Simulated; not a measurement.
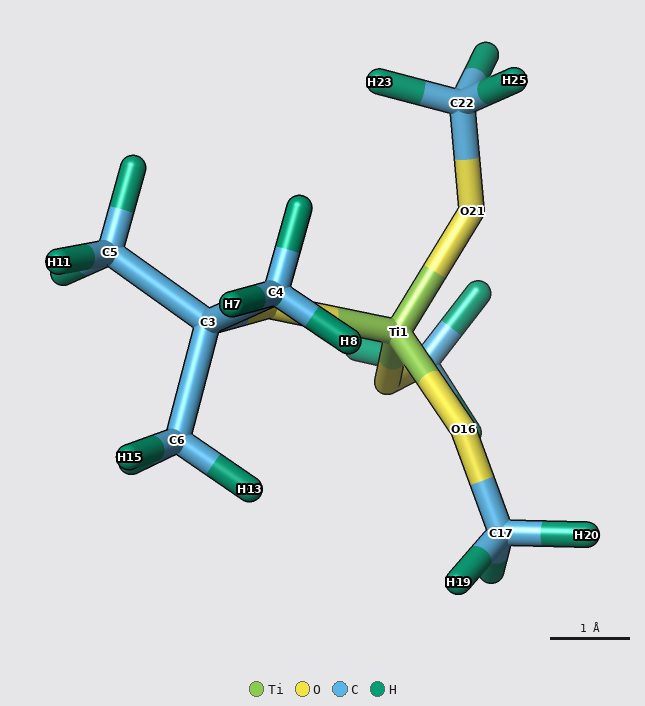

Fig. 1: The input geometry (stick view, seen at a tilt; atoms are numbered from 1 in the order of the input). Sticks mark near contacts.

## Run report: C7H18O4Ti, single-point calculation

C7H18O4Ti (Ti(OtBu)(OMe)3), computed with RKS PBE0-D4/def2-TZVP.

The geometry comes from this level: PBE-D4/def2-SVP.

### What the program printed
```
Functional definition: PBE0
  name "PBE0"
  cite "Adamo & Barone, J. Chem. Phys. 110, 6158 (1999) doi:10.1063/1.478522"
  cite "Perdew, Burke & Ernzerhof, Phys. Rev. Lett. 77, 3865 (1996) doi:10.1103/PhysRevLett.77.3865"
  parent pbe
  parameter a = 0.25
  parameter kappa = 0.804
  parameter beta = 0.06672455060314922
  exchange = (1 - a)*pbe_x(kappa = kappa, mu = beta*pi^2/3) + a*exact_x
  correlation = pbe_c(beta = beta)
these checks for a lower state are left out or cut short: starts
3122 factors; their error is unknown
mean field evaluation 1: about -38835.8767 eV, gradient 2.2e2 eV
mean field evaluation 2: about -38843.9126 eV, gradient 8.1e0 eV
mean field evaluation 4: about -38844.2128 eV, gradient 8.0e-1 eV
mean field evaluation 8: about -38844.2139 eV, gradient 1.9e-5 eV
mean field -38844.21392487 eV, -1427.4985321850 hartree, gradient 1.9e-5 eV, S^2 0.000000; 0 other end points of the search recorded, 0 dependent functions left out
reference -38844.21398106 eV, -1427.4985342502 hartree; 57, 57 occupied and 437, 437 virtual orbitals, 3122 factors
Total energy: -38844.89089844 eV, -1427.5234105049 hartree
Checks for a lower state left out: starts
```

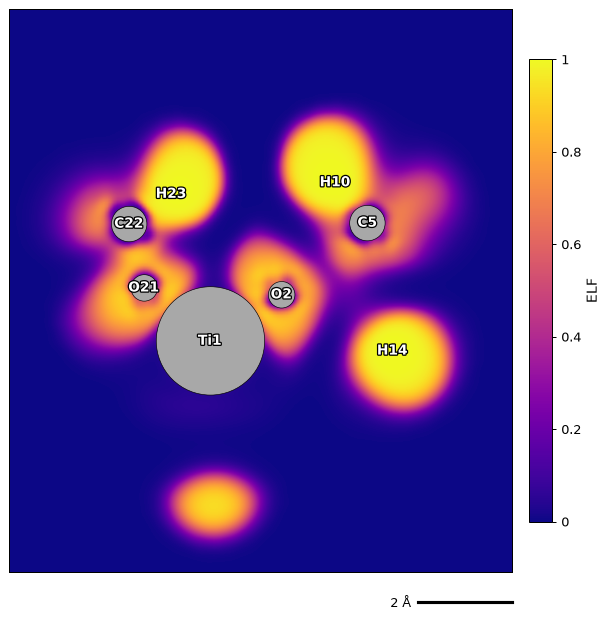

Fig. 2: Electron localisation function on the plane of atoms O2, Ti1 and O21. Grey discs, where drawn, cover atomic cores. The section cuts through Ti, O, C and H sites. C–O (1.40 Å): the ELF peaks at about 0.90 between the atoms, which marks a shared but strongly polarised pair. Ti–O (1.80 Å): the ELF peaks at about 0.80 in the valence shell of O, 0.5 Å from its nucleus, and drops to about 0.25 between the two atoms.

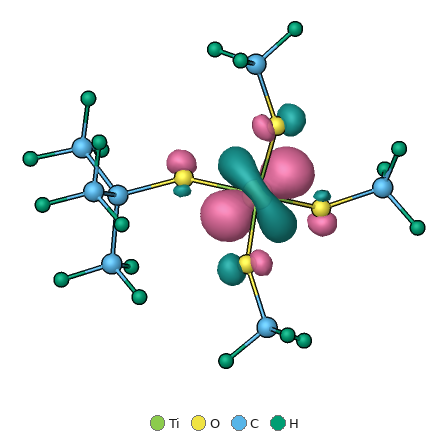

Fig. 3: The LUMO at ±0.2 Å⁻³ᐟ² (teal and pink are the two phases), seen face on. Its weight (Hirshfeld) is mainly on Ti1 (75 %). Its energy is −0.74 eV.

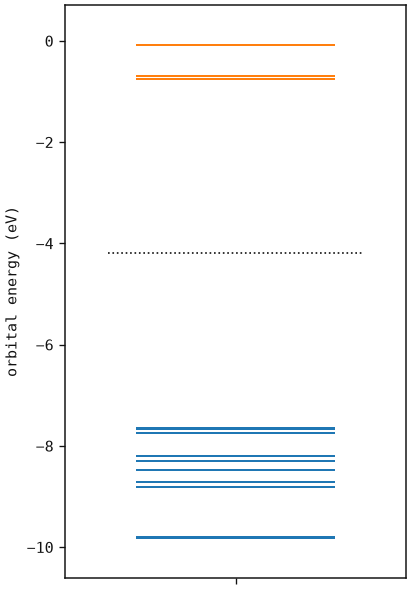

Fig. 4: Orbital energies near the frontier; the dotted line parts filled from empty levels, and levels within 0.02 eV of each other stand side by side. Highest filled −7.64 eV, lowest empty −0.74 eV, 6.90 eV apart.

This output came from the following input.

### Input file
```yaml
crystal:
  periodic: [false, false, false]
  atoms:
    - {symbol: Ti, position_ang: [-0.443127, 0.382737, -0.926927]}
    - {symbol: O, position_ang: [-0.384105, -0.238905, 0.765330]}
    - {symbol: C, position_ang: [0.555495, -0.744084, 1.714346]}
    - {symbol: C, position_ang: [1.784438, 0.180063, 1.733925]}
    - {symbol: C, position_ang: [-0.146008, -0.759419, 3.079964]}
    - {symbol: C, position_ang: [0.953158, -2.164335, 1.282087]}
    - {symbol: H, position_ang: [2.545057, -0.176830, 2.457622]}
    - {symbol: H, position_ang: [2.246953, 0.217887, 0.726668]}
    - {symbol: H, position_ang: [1.487945, 1.209264, 2.021843]}
    - {symbol: H, position_ang: [-0.458816, 0.265904, 3.361505]}
    - {symbol: H, position_ang: [0.526640, -1.151059, 3.869676]}
    - {symbol: H, position_ang: [-1.051278, -1.396959, 3.038544]}
    - {symbol: H, position_ang: [1.424444, -2.135246, 0.278928]}
    - {symbol: H, position_ang: [0.057066, -2.814165, 1.227928]}
    - {symbol: H, position_ang: [1.672418, -2.615707, 1.995126]}
    - {symbol: O, position_ang: [1.103246, -0.027408, -1.770629]}
    - {symbol: C, position_ang: [1.626679, -0.807034, -2.805049]}
    - {symbol: H, position_ang: [0.828364, -1.362095, -3.351557]}
    - {symbol: H, position_ang: [2.351305, -1.555501, -2.408360]}
    - {symbol: H, position_ang: [2.170601, -0.172767, -3.542640]}
    - {symbol: O, position_ang: [-0.662123, 2.171139, -0.869013]}
    - {symbol: C, position_ang: [-0.853227, 3.226296, 0.025134]}
    - {symbol: H, position_ang: [-0.980253, 2.863810, 1.072573]}
    - {symbol: H, position_ang: [-1.760710, 3.813483, -0.245352]}
    - {symbol: H, position_ang: [0.014561, 3.925647, 0.006717]}
    - {symbol: O, position_ang: [-1.826946, -0.359005, -1.814165]}
    - {symbol: C, position_ang: [-2.951572, -0.013849, -2.567589]}
    - {symbol: H, position_ang: [-3.879736, -0.418632, -2.101985]}
    - {symbol: H, position_ang: [-2.883408, -0.435210, -3.596948]}
    - {symbol: H, position_ang: [-3.067080, 1.091959, -2.657731]}
basis:
  gaussian: {orbitals: def2-TZVP, initial_orbitals: start.molden}
hamiltonian: {xc: pbe0, dispersion: d4}
scf: {omitted_lower_state_checks: [starts]}
output: {orbitals: {seedname: orbitals}}
```

Command:
```bash
dft run in.yaml --threads 4 --pin off --events-out ev --progress --plain --max-ram 6963MiB
```

### Key numbers

| quantity | value |
| --- | --- |
| outcome | converged |
| total energy | −38844.8909 eV |
| mean-field energy | −38844.2140 eV |
| dispersion energy | −0.6769 eV |
| SCF solution under orbital rotations | stable |
| HOMO | −7.64 eV |
| LUMO | −0.74 eV |
| hardware | 4 threads of Arm Neoverse V2, 23 GiB of memory available, shared host |
| wall time | 29 s (CPU time 1.8 min) |
| peak memory | 3 GiB |
